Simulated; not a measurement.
# Monte Carlo simulation of the spins in LiMnO₂

LiMnO₂, trigonal, space group R3̄m (No. 166), with a = 3.022 Å and c = 14.650 Å. Classical Heisenberg spins (512 of them), simulated by Monte Carlo with exchange couplings computed with PBEsol with a Hubbard term (U − J = 2.4 eV on Mn, a chosen value on which the result depends).

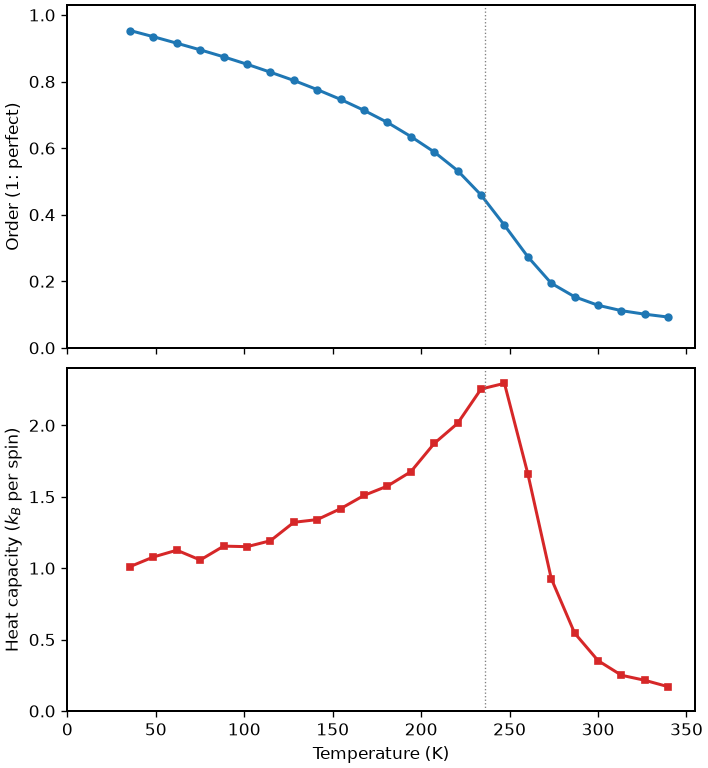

The heat capacity peaks near 236 K, where the ferromagnetic order breaks down. Mean-field theory with the same couplings puts the transition at 294 K, about 20 % higher, because it leaves out the fluctuations of neighbouring spins. Couplings and temperature belong to the order that was computed; the real material may order differently. Above the peak a little order remains because the simulated piece of crystal is finite, and the scatter of the points is statistical. Towards low temperature the heat capacity tends to one k_B per spin, not to zero: the spins are classical vectors.

The structure is taken as given: this run doesn't tell whether it is the form that the compound takes at room conditions.

Cost of the run (SCF, exchange couplings and bands, from a saved state, PBEsol+U, spin-polarised, LiMnO2, 4 atoms, k-mesh 10×10×10, cutoff 420 eV): 3 min of wall time on 2 threads of Arm Neoverse V2, shared host. The earlier runs whose files it reads are not counted.
